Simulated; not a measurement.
# GaP (F-43m): phonon calculation by linear response, by script

What are the phonon frequencies of GaP (F-43m)? Aim: a phonon calculation by linear response, for GaP (F-43m), run from a script.

Computed with an electronic-structure code, driven from Python. Level of theory: DFT LDA, plane waves, PAW.

**Measured values to compare with.**

From “Stacking defects in GaP nanowires: Electronic structure and optical properties”, 2018, arxiv:1810.01194, for a bulk crystal of GaP at 10 K: band gap 2.34 eV (indirect).

The results are compared with them further down.

## (1) The structure

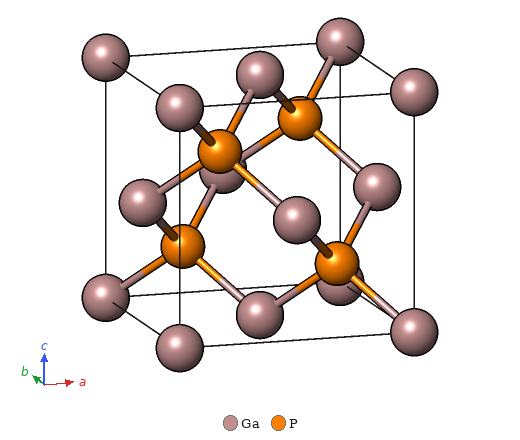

The starting structure, viewed slightly off an axis; gallium pink, phosphorus orange. The cell is the conventional one. Atoms on cell faces are repeated.

The script holds or builds the structure itself.

## (2) The script

gap.py

```python
from pathlib import Path

import dft as az
import numpy as np


def main() -> None:
    vectors = np.array([
        [0.0, 2.72525, 2.72525],
        [2.72525, 0.0, 2.72525],
        [2.72525, 2.72525, 0.0],
    ])
    crystal = (
        az.Lattice.of(vectors)
        .atom("Ga", [0.0, 0.0, 0.0])
        .atom("P", [0.25, 0.25, 0.25])
    )

    base = (
        crystal.calculation()
        .functional("LDA")
        .basis(420)
        .occupations("fixed")
        .kpoints(6, 6, 6)
        .phonons("dfpt")
    )
    out = base.run(runs_dir="runs")
    ph = out.phonons

    print("Gamma modes (1/cm):", " ".join(f"{w:.1f}" for w in ph.gamma_omega_inv_cm))
    print("in meV:", " ".join(f"{w * 0.1239842:.2f}" for w in ph.gamma_omega_inv_cm))


if __name__ == "__main__":
    main()
```

## (3) What the engine is handed

The package turns the script's settings into the engine's input:

```yaml
crystal:
  lattice:
    - [0.0, 2.72525, 2.72525]
    - [2.72525, 0.0, 2.72525]
    - [2.72525, 2.72525, 0.0]
  atoms:
    - { symbol: Ga, position: [0.0, 0.0, 0.0] }
    - { symbol: P, position: [0.25, 0.25, 0.25] }
basis:
  ecutwfc: 420.0
kpoints:
  mp_grid:
    grid: [6, 6, 6]
hamiltonian:
  xc: lda
scf:
  occupations:
    method: fixed
phonons:
  method: dfpt
```

## (4) The run

Run with:

```
python gap.py
```

Output:

```text
Gamma modes (1/cm): 0.0 0.0 0.0 350.9 350.9 350.9
in meV: 0.00 0.00 0.00 43.50 43.50 43.50
```

Wall time 7.3 s (1 thread of Arm Neoverse V1, shared host); peak memory 0.41 GiB.

## (5) Size and end state of the run

The report of the run holds:

```
                                                                  item        value
                                                     SCF cycles in all            8
                                                       k-points solved           30
                                                           plane waves          749
                                                                 bands           13
                                                     valence electrons           18
                                                      free energy (eV)  -4433.73855
                                                      Fermi level (eV)        6.848
lowest empty less highest filled level on the mesh, by band count (eV)        1.491
```

## (6) The modes

Frequencies in cm⁻¹ (negative: imaginary):

| q | frequencies |
| --- | --- |
| 0.000 0.000 0.000 | 0 0 0 351 351 351 |

## (7) Summary of results

| quantity | value |
| --- | --- |
| free energy | -4433.7385 eV (-2216.8693 eV/atom) |
| gap on the mesh | 1.49 eV |
| highest frequency | 351 cm⁻¹ |
| imaginary modes at these points | none |

The long-range field of a polar crystal is left out, so longitudinal optical modes near Γ lie too low. All modes computed here are real. Only Γ is listed, so instabilities elsewhere in the zone are not shown. The highest lies at 351 cm⁻¹ (10.5 THz). On the mesh the gap is 1.49 eV; the true edges may lie between its points. Against the measured gap of GaP, 2.34 eV (indirect; 10 K; quoted in “Stacking defects in GaP nanowires: Electronic structure and optical properties”, 2018, arxiv:1810.01194), the calculated 1.49 eV is off by -36.3 %. Semilocal functionals underestimate gaps, which is the main cause of such a shortfall; excitons and temperature, left out, lower measured gaps and so can't explain it. Reading the output:
- The cell isn't relaxed first, so the values belong to this volume.
- No non-analytic term is added, so at the zone centre the longitudinal optical modes of a polar crystal aren't split off.
- The structure is taken as given; imaginary modes can come from an unrelaxed or unstable start.
